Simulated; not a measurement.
# InSe (C2/m): comparison of functionals at one structure

How far apart do the functionals lie for InSe (C2/m) at one structure? Aim: a comparison of functionals at one structure, for InSe (C2/m), run from a script.

Computed with an electronic-structure code, driven from Python. The levels of theory stand in the script.

## Step 1: The structure

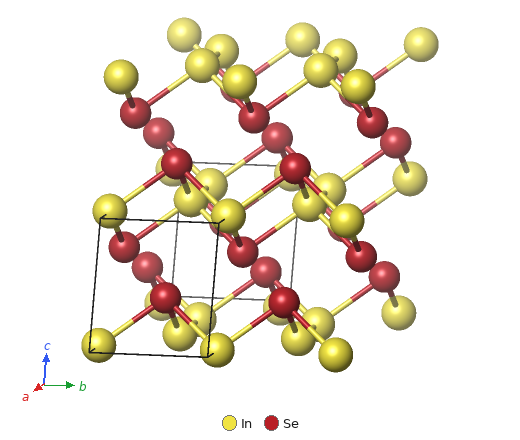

The starting structure, viewed slightly off an axis; indium yellow, selenium red. 1×2×2 cells are drawn. The cell is the conventional one. Atoms on cell faces are repeated.

The script holds or builds the structure itself.

## Step 2: Script

Contents of xc_inse.py:

```python
"""Functional comparison for InSe (totals differ with the potentials too)."""

import argparse

import dft as az
import pandas as pd

parser = argparse.ArgumentParser(description="Functional comparison for InSe (totals differ with the potentials too).")
parser.add_argument("--kgrid", type=int, nargs=3, required=True, help="k-point sampling")
parser.add_argument("--filling", required=True, help="how the bands are filled")
args = parser.parse_args()


def main() -> None:
    xtal = (
        az.Lattice.of((5.867903, -2.055, 0.0), (5.867903, 2.055, 0.0), (-1.599415, 0.0, 4.323653))
        .atom("In", (0.884, 0.884, 0.005))
        .atom("In", (0.116, 0.116, 0.995))
        .atom("Se", (0.66, 0.66, 0.642))
        .atom("Se", (0.34, 0.34, 0.358))
    )

    setup = (
        xtal.calculation()
        .kpoints(*args.kgrid)
        .occupations(args.filling)
        .band_table()
    )

    rows = []
    for value in ["r2scan", "pbesol", "lda"]:
        report = setup.functional(value).run(threads=1, pin="off").report
        rows.append((value, report["free_energy_ev"] / len(report["lattice"]["sites"]), report["n_iterations"], report["gap_by_band_count_ev"], report["n_kpoints"]))

    table = pd.DataFrame(rows, columns=["functional", "F/atom (eV)", "iterations", "gap by band count (eV)", "k-points"])
    print(table.round(5).to_string(index=False))


if __name__ == "__main__":
    main()
```

## Step 3: The calls as engine input

The package turns the script's settings into the engine's input (first run):

```yaml
crystal:
  lattice:
    - [5.867903, -2.055, 0.0]
    - [5.867903, 2.055, 0.0]
    - [-1.599415, 0.0, 4.323653]
  atoms:
    - { symbol: In, position: [0.884, 0.884, 0.005] }
    - { symbol: In, position: [0.116, 0.116, 0.995] }
    - { symbol: Se, position: [0.66, 0.66, 0.642] }
    - { symbol: Se, position: [0.34, 0.34, 0.358] }
kpoints:
  mp_grid:
    grid: [6, 6, 6]
hamiltonian:
  xc: r2scan
scf:
  occupations:
    method: fixed
output:
  eigenvalues: true
```

## Step 4: Running it

Started as:

```console
$ python xc_inse.py --kgrid 6 6 6 --filling Fixed
```

The log of the run:

```text
DeckWarning: basis.ecutwfc = 500 eV, auto-derived from the records' recommended cutoffs: set by In (their level for a meta-GGA)
DeckWarning: basis.ecutwfc = 420 eV, auto-derived from the records' recommended cutoffs: set by In (normal level)
functional  F/atom (eV)  iterations  gap by band count (eV)  k-points
    r2scan  -5545.58700           7                 1.43092        68
    pbesol  -5475.25358           6                 1.05036        68
       lda  -5420.65155           7                 0.97031        68
```

(Warnings from the package without file and line.)

It took 35 s on 1 thread of Intel Xeon at 2.60GHz (Ice Lake), shared host; peak memory 0.92 GiB.

## Step 5: What changed from run to run

The engine's inputs for the other runs:

Run 2, against run 1:

```diff
@@ -15 +15 @@
-  xc: r2scan
+  xc: pbesol
```

Run 3, against run 1:

```diff
@@ -15 +15 @@
-  xc: r2scan
+  xc: lda
```

## Step 6: What each run gave

The 3 runs, in the order started:

```tsv
run	functional	energy (eV/atom)	gap on the mesh (eV)	SCF cycles	CPU time (s)
1	r2scan	-5545.5870	1.43	7	17
2	pbesol	-5475.2536	1.05	6	8.4
3	lda	-5420.6516	0.97	7	8.5
```

Totals under unlike functionals or potentials can't be compared directly.

## Step 7: What came out

```
       quantity                           value
  runs compared                               3
gap on the mesh  0.97 (lda) to 1.43 eV (r2scan)
```

The gap on the mesh runs from 0.97 eV (lda) to 1.43 eV (r2scan). What to keep in mind:
- Gaps and levels are Kohn-Sham values on a finite set of k-points, without spin-orbit coupling.
- Total energies of different functionals can't be compared; pressures, moments and gaps at this one structure can.
